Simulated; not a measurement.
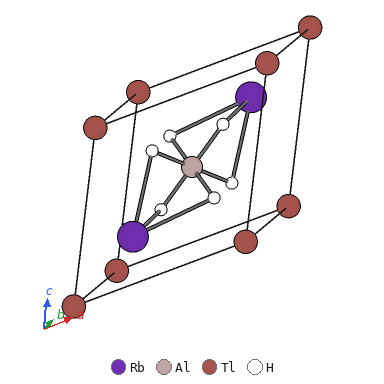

System: Rb₂AlTlH₆, space group Fm-3m (No. 225). The picture shows the cell.

Input file:
```
crystal:
  lattice:
    - [0.0, 4.2991587686, 4.2991587686]
    - [4.2991587686, 0.0, 4.2991587686]
    - [4.2991587686, 4.2991587686, 0.0]
  atoms:
    - { symbol: Rb, position: [0.25, 0.25, 0.25] }
    - { symbol: Rb, position: [0.75, 0.75, 0.75] }
    - { symbol: Al, position: [0.5, 0.5, 0.5] }
    - { symbol: Tl, position: [0.0, 0.0, 0.0] }
    - { symbol: H, position: [0.2938742085, 0.7061257915, 0.7061257915] }
    - { symbol: H, position: [0.2938742085, 0.7061257915, 0.2938742085] }
    - { symbol: H, position: [0.7061257915, 0.2938742085, 0.7061257915] }
    - { symbol: H, position: [0.7061257915, 0.7061257915, 0.2938742085] }
    - { symbol: H, position: [0.2938742085, 0.2938742085, 0.7061257915] }
    - { symbol: H, position: [0.7061257915, 0.2938742085, 0.2938742085] }
kpoints:
  mp_grid: { grid: [4, 4, 4] }
hamiltonian:
  xc: r2scan
scf:
  occupations: { method: fixed }
dielectric: {}
```

Launched with:
```bash
dft run input.yaml --threads 8 --pin off --max-ram 11059MiB --backend cpu --events-out ev --progress --plain --runs-dir out
```

Method: Born effective charges by linear response at the zone centre, in units of the proton charge, Cartesian axes of the given cell; DFT, r2SCAN, plane waves, PAW. Level: r2SCAN, no spin polarisation.

- periodic directions: 3
- potentials: PAW
- wave cutoff: 500 eV
- k mesh: 4×4×4

Describe the result: the mean Born effective charge of each atom. The cases: Rb 1; Rb 2; Al; Tl; H 1; H 2; H 3; H 4; H 5; H 6.

The largest in size is that of Al, 3.64 e, and the charges add up to 0.00 e. H 1, H 2, H 3, H 4, H 5 and H 6 are equally anisotropic; for H 1: its diagonal components run from −2.24 to −0.80 e.

| atom | mean Born effective charge (e) | Born charge xx (e) | Born charge zz (e) |
| --- | --- | --- | --- |
| Rb 1 | 1.189 | 1.189 | 1.189 |
| Rb 2 | 1.189 | 1.189 | 1.189 |
| Al | 3.641 | 3.641 | 3.641 |
| Tl | 1.674 | 1.674 | 1.674 |
| H 1 | −1.282 | −2.244 | −0.801 |
| H 2 | −1.282 | −0.801 | −0.801 |
| H 3 | −1.282 | −0.801 | −0.801 |
| H 4 | −1.282 | −0.801 | −2.244 |
| H 5 | −1.282 | −0.801 | −2.244 |
| H 6 | −1.282 | −2.244 | −0.801 |

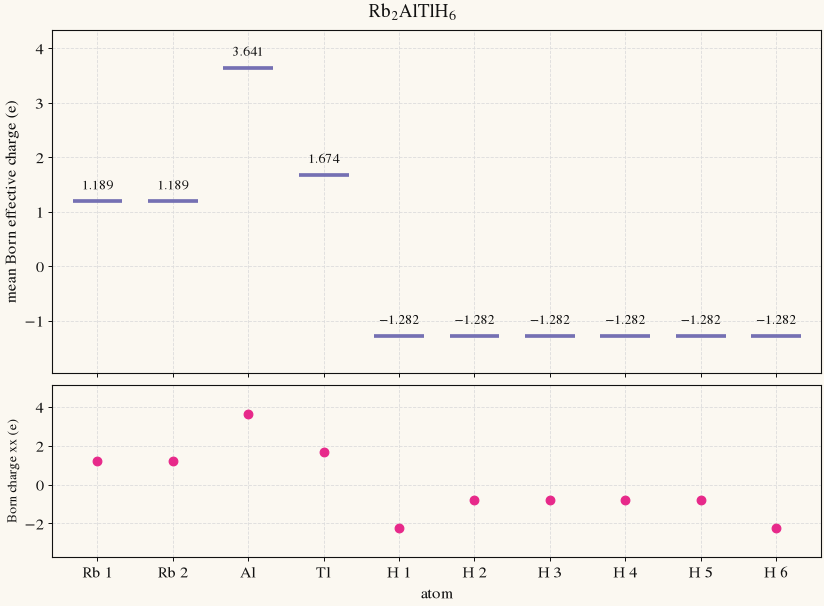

Cost: the run behind this (10 atoms in its input) took 32 s of wall time on 8 threads of Arm Neoverse V2, with a peak memory of 1.7 GiB. The host was shared, so the time is rough. The program was a development build.
